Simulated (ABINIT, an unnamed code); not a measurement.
# Quasiparticle gap of PbS (Galena) in ABINIT, part 3 of 3

Wanted: ground state, empty states, screening and self-energy for PbS (Galena).

ABINIT 10.8.3; PBE and many-body steps on it, plane waves. Known limits of the many-body steps: not at the basis limit; model gap, bands may invert with spin-orbit coupling; mesh may overstate the screening; no spin-orbit coupling; coarse k mesh.

So far. Step 4 (Empty states on the mesh, 4×4×4 mesh, 123 bands): On this mesh the gap is 0.362 eV. Step 5 (Screening, 4×4×4 mesh, 115 bands, screening to 149.7 eV): Local fields lower ε∞ by 9 %. On a Γ-centred mesh this coarse the value itself is usually too large, while a short band sum pulls it down.

The database entry behind the starting cell differs from later determinations by our own check (about 0.1 % short), so it need not match the best structure at ambient conditions.

### Step 6. Self-energy, 4×4×4 mesh, 115 bands, screening to 149.7 eV

The self-energy is evaluated for the states that the input lists, and the levels follow from it, in one-shot runs by the linearised quasiparticle equation.

This step: G0W0 on PBE, plane waves, norm-conserving pseudopotentials.

run.abi reads:

```
acell 3*1.0 Angstrom
rprim 
  0.000000000000 2.965750000000 2.965750000000
  2.965750000000 -0.000000000000 2.965750000000
  2.965750000000 2.965750000000 0.000000000000
ntypat 2
znucl 82 16
natom 2
typat 1 2
xred 
  0.000000000000 0.000000000000 0.000000000000
  0.500000000000 0.500000000000 0.500000000000
pp_dirpath "pseudos"
pseudos "Pb.upf, S.upf"
ecut 32
ngkpt 4 4 4
nshiftk 1
shiftk 0 0 0
kptopt 1
chksymbreak 0
istwfk *1
occopt 1
irdwfk 1
optdriver 4
nband 115
gwcalctyp 0
ecutsigx 32
symsigma 1
nkptgw 2
kptgw 
  0.5000000000 0.0000000000 0.0000000000
  0.0000000000 0.0000000000 0.0000000000
bdgw 
  12 17
  12 17
ecuteps 5.5
irdscr 1
ppmodel 1
indata_prefix "in"
outdata_prefix "out"
tmpdata_prefix "tmp"
```

On the command line:

```
$ OMP_NUM_THREADS=1 mpirun -n 8 abinit run.abi > log
```

Numbers of over 12 decimals in the logs are rounded to 6 here.

Output:

```text
.Version 10.8.3 of ABINIT. v10.8.2 released Aug 2026.

 Symmetries : space group Fm -3 m (#225); Bravais cF (face-center cubic)
[... echo of the input left out ...]
== DATASET  1 ==================================================================
-   mpi_nproc: 8, omp_nthreads: 1 (-1 if OMP is not activated)

--- !DatasetInfo
iteration_state: {dtset: 1, }
dimensions: {natom: 2, nkpt: 8, mband: 115, nsppol: 1, nspinor: 1, nspden: 1, mpw: 3071, }
cutoff_energies: {ecut:  32.0, pawecutdg:  -1.0, }
electrons: {nelect:   2.80000000E+01, charge:   0.00000000E+00, occopt:   1.00000000E+00, tsmear:   1.00000000E-02, }

 SIGMA: Calculation of the GW corrections

 Based on a program developped by R.W. Godby, V. Olevano, G. Onida, and L. Reining.
 Incorporated in ABINIT by V. Olevano, G.-M. Rignanese, and M. Torrent.
.Using double precision arithmetic ; gwpc =  8

[... cell and pseudopotentials left out ...]
--------------------------------------------------------------------------------

 ==== K-mesh for the wavefunctions ====
 Number of points in the irreducible wedge :     8
[... list of points left out ...]
 Together with 48 symmetry operations and time-reversal symmetry
 yields    64 points in the full Brillouin Zone.

 ==== Q-mesh for screening function ====
 Number of points in the irreducible wedge :     8
[... list of points left out ...]
 Together with 48 symmetry operations and time-reversal symmetry
 yields    64 points in the full Brillouin Zone.

 vcoul_init : cutoff-mode = AUXILIARY_FUNCTION
 q-points for optical limit:   1
     1)      0.000010    0.000020    0.000030
 setmesh: FFT mesh size selected  =    45x   45x   45
          total number of points  =        91125

 Number of electrons calculated from density =   28.0000; Expected =   28.0000
 average of density, n =  0.079529
 r_s =    1.4425
 omega_plasma =   27.2032 [eV]

 === KS Band Gaps ===
  >>>> For spin  1
   Minimum direct gap =   0.3621 [eV], located at k-point      :   0.5000  0.0000  0.0000
   Fundamental gap    =   0.3621 [eV], Top of valence bands at :   0.5000  0.0000  0.0000
                                       Bottom of conduction at :   0.5000  0.0000  0.0000
 SIGMA fundamental parameters:
 PLASMON POLE MODEL  1
 number of plane-waves for SigmaX                 3071
 number of plane-waves for SigmaC and W            229
 number of plane-waves for wavefunctions          3071
 number of bands                                   115
 number of independent spin polarizations            1
 number of spinorial components                      1
 number of k-points in IBZ                           8
 number of q-points in IBZ                           8
 number of symmetry operations                      48
 number of k-points in BZ                           64
 number of q-points in BZ                           64
 number of frequencies for dSigma/dE                 9
 frequency step for dSigma/dE [eV]                0.25
 number of omega for Sigma on real axis              0
 max omega for Sigma on real axis  [eV]           0.00
 zcut for avoiding poles [eV]                     0.10

 EPSILON^-1 parameters (SCR file):
 dimension of the eps^-1 matrix on file            229
 dimension of the eps^-1 matrix used               229
 number of plane-waves for wavefunctions          3071
 number of bands                                   115
 number of q-points in IBZ                           8
 number of frequencies                               2
 number of real frequencies                          1
 number of imag frequencies                          1

 matrix elements of self-energy operator (all in [eV])

 Perturbative Calculation

--- !SelfEnergy_ee
iteration_state: {dtset: 1, }
kpoint     : [   0.500,    0.000,    0.000, ]
spin       : 1
KS_gap     :    0.362
QP_gap     :    0.552
Delta_QP_KS:    0.189
data: !SigmaeeData |
     Band     E0 <VxcDFT>   SigX SigC(E0)      Z dSigC/dE  Sig(E)    E-E0       E
       12   5.324 -13.032 -15.902   2.185   0.766  -0.305 -13.557  -0.525   4.799
       13   5.324 -13.032 -15.902   2.185   0.766  -0.305 -13.557  -0.525   4.799
       14   7.111 -13.948 -15.279   0.961   0.783  -0.277 -14.238  -0.290   6.821
       15   7.473  -9.983  -6.606  -3.502   0.807  -0.240 -10.084  -0.100   7.373
       16   9.069 -10.961  -7.215  -3.638   0.809  -0.236 -10.874   0.087   9.156
       17   9.069 -10.961  -7.215  -3.638   0.809  -0.236 -10.874   0.087   9.156

--- !SelfEnergy_ee
iteration_state: {dtset: 1, }
kpoint     : [   0.000,    0.000,    0.000, ]
spin       : 1
KS_gap     :    7.387
QP_gap     :    8.161
Delta_QP_KS:    0.774
data: !SigmaeeData |
     Band     E0 <VxcDFT>   SigX SigC(E0)      Z dSigC/dE  Sig(E)    E-E0       E
       12   4.934 -12.644 -15.658   2.327   0.765  -0.307 -13.170  -0.525   4.409
       13   4.934 -12.644 -15.658   2.327   0.765  -0.307 -13.170  -0.525   4.409
       14   4.934 -12.644 -15.658   2.327   0.765  -0.307 -13.170  -0.525   4.409
       15  12.321 -12.025  -7.002  -4.707   0.786  -0.273 -11.777   0.249  12.570
       16  12.321 -12.025  -7.002  -4.707   0.786  -0.273 -11.777   0.249  12.570
       17  12.321 -12.025  -7.002  -4.707   0.786  -0.273 -11.777   0.249  12.570

== END DATASET(S) ==============================================================
================================================================================

 -outvars: echo values of variables after computation  --------
           etotal      0.0000000000E+00
            nband         115
             nkpt           8
          spgroup         225
 [... the other variables as echoed above ...]

 Calculation completed.
```

Numbers from this step:

```yaml
g0w0_gap_on_the_points_computed: 0.5520 eV
starting_gap_on_the_mesh: 0.3621 eV
k_of_the_valence_top: 0.5, 0, 0
k_of_the_conduction_bottom: 0.5, 0, 0
z_at_the_valence_top: 0.783
z_at_the_conduction_bottom: 0.807
least_direct_g0w0_gap_on_the_computed_points: 0.5520 eV
```

The gap on the mesh goes from 0.36 eV to 0.55 eV, a correction of +0.19 eV.

Limits: finite bands, cutoff and mesh; model gap, bands may invert with spin-orbit coupling; no spin-orbit coupling; coarse k mesh. v1 is the top filled band, c1 the lowest empty one. Levels before and after the correction, in eV, zero at the valence-band top of each column:

```csv
,conduction bottom,valence top
Kohn-Sham,0.36,0.00
G0W0,0.55,0.00
```

```csv
,level,energy (eV)
Kohn-Sham,(0.5 0 0) v3-v2,-1.786
Kohn-Sham,(0.5 0 0) v1,0.000
Kohn-Sham,(0.5 0 0) c1,0.362
Kohn-Sham,(0.5 0 0) c2-c3,1.958
G0W0,(0.5 0 0) v3-v2,-2.022
G0W0,(0.5 0 0) v1,0.000
G0W0,(0.5 0 0) c1,0.552
G0W0,(0.5 0 0) c2-c3,2.335
```

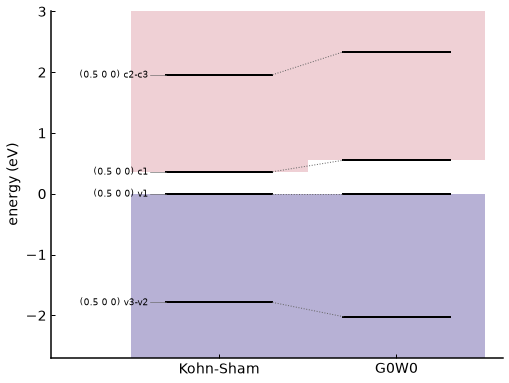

Levels before and after the correction. Shaded: valence and conduction bands.

### Step 8. Results

```json
{"PBE gap": "0.36 eV, direct", "G0W0 gap on the mesh": "0.55 eV", "GW settings": "4×4×4 mesh, 115 bands, screening to 149.7 eV, Godby-Needs plasmon pole", "known limits": "not at the basis limit; model gap, bands may invert with spin-orbit coupling; mesh may overstate the screening; no spin-orbit coupling; coarse k mesh"}
```

In words: G0W0 moves the gap on the mesh from 0.36 eV to 0.55 eV (+0.19 eV), with Z of 0.78 and 0.81 at the edges. Local fields lower the RPA ε∞ on this mesh from 77.88 to 71.21; a Γ-centred mesh this coarse tends to raise both, most where the direct gap is narrow, while a short band sum lowers them. Only 2 of the mesh's irreducible points were corrected, so a valley elsewhere could overtake. Bands and cutoff are finite, so the gap is not at the basis limit. The miss can reach some tenths of an eV and take either sign; the mesh is an error of its own. In the G0W0 run levels were corrected at 2 k points alone, so a gap called «on the mesh» is the least over those, and an edge elsewhere would be missed. The 4×4×4 mesh is coarse for this cell, which bears on the long-range parts of exchange and screening. Where an edge is built on 6p states of lead, bismuth or thallium, scalar-relativistic gaps usually stand too wide, by a few tenths to over one eV. With atoms this heavy and so narrow a gap, spin-orbit coupling can invert the bands. These scalar-relativistic gaps are then model values, not to be set against experiment, and a spin-orbit change taken from DFT can't simply be added. The RPA ε∞ on this mesh reaches over 25; with a narrow direct gap a coarse mesh can overstate it, and the correction is then too small.

[Paths, hosts, dates, memory and timing lines, banners, echoed tables and standing remarks are left out of the program output.]

[Logs are printed without paths, hosts, clocks, repeated set-up lines and the standing remarks that a program may print on its own settings, such as how far it seeks lower states.]

[Runs of the session that timed out or met a known fault of the program may be left out.]

[Hosts, paths, dates, database ids (printed as entryN), source tags and the programs' standing remarks are cut or masked in the printed files.]

[G0W0 gaps are taken among the corrected bands and points alone; a level outside them can change the order at an edge.]

[Where the unnamed code stands beside ABINIT at settings called matched, ABINIT's density can come from a denser mesh and the files from another edition; pairs whose starting gaps differed by over 0.03 eV were left out, so agreement reads better than it is.]
